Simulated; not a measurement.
CaF2 (Fm-3m): birefringence under uniaxial strain

Cubic CaF2 (Fm-3m) is strained along the cube axis z = [001] with x and y held fixed, and the static electronic response is computed along x and z.

Symmetry: Fm-3m, No. 225, cubic system. Conventional cell: a = 5.462 Å, b = 5.462 Å, c = 5.462 Å, α = 90.00°, β = 90.00°, γ = 90.00°. Ca on site a has 8 F at 2.37 Å as nearest neighbours. Around F on site c lie 4 Ca at 2.37 Å.

Method: PBE, independent particles, k-mesh 8×8×8 with interpolation inside its cells, Gaussian parameter 0.1 eV.

Launch of the response step: `dft run input.yaml --threads 4 --pin off --max-ram 8192MiB --backend cpu --events-out ev --progress --plain --runs-dir out`. The series took 48 s in all, on 4 threads of Arm Neoverse V1, with other jobs on the host.

```
strain along z (%)  ε∞ along x  ε∞ along z  ε_z − ε_x
              -2.0      2.3933      2.3691    -0.0242
              -1.0      2.3817      2.3700    -0.0116
              +0.0      2.3706      2.3706    +0.0000
              +1.0      2.3597      2.3712    +0.0115
              +2.0           ?           ?          ?
              +3.0      2.3387      2.3743    +0.0356
```

To first order the splitting is linear in the strain, ε_z − ε_x = −ε² (p₁₁ − p₁₂) · strain.

Working, on the rows shown:

| x = strain | y = ε_z − ε_x |
| --- | --- |
| -0.02 | -0.0242 |
| -0.01 | -0.0116 |
| 0 | 0 |
| 0.01 | 0.0115 |
| 0.03 | 0.0356 |

Means: x̄ = 0.002, ȳ = 0.00226. Σ(x − x̄)(y − ȳ) = 0.00176, Σ(x − x̄)² = 0.00148. Slope = 0.00176 / 0.00148 = 1.189; intercept = ȳ − slope · x̄ = -0.00011892. The line misses the rows shown by at most 0.00041.

Q: Predict the last column of the withheld row from the fit.

A: At x = 0.02 the line gives y = 0.02367. The run gave +0.0236, so the interpolation is off by 7.0e-05, 0.1 % of the range in the table.

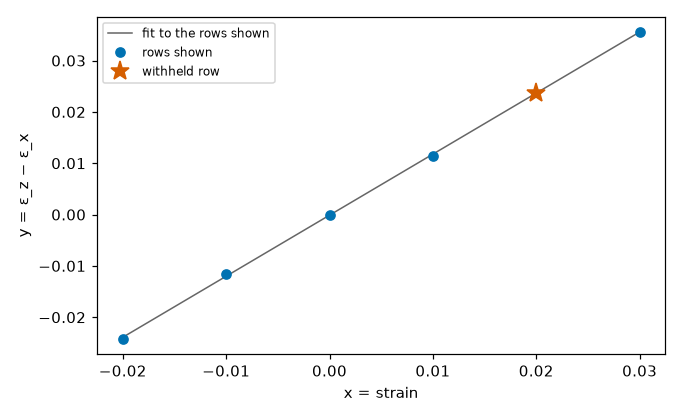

Between the rows on either side of x = 0 the slope is (0.0115 − -0.0116) / (0.01 − (-0.01)) = 1.155. So p₁₁ − p₁₂ = −1.16 / 2.37² = -0.206, and 1 % of strain gives n_z − n_x = +0.0038. These are long-wavelength values at fixed fractional positions; over small gaps they hang strongly on the gap. Excitons are left out and so are local fields; PBE gaps are as a rule too small.

[Logs are printed without paths, hosts, clocks, repeated set-up lines and the standing remarks that a program may print on its own settings, such as how far it seeks lower states.]
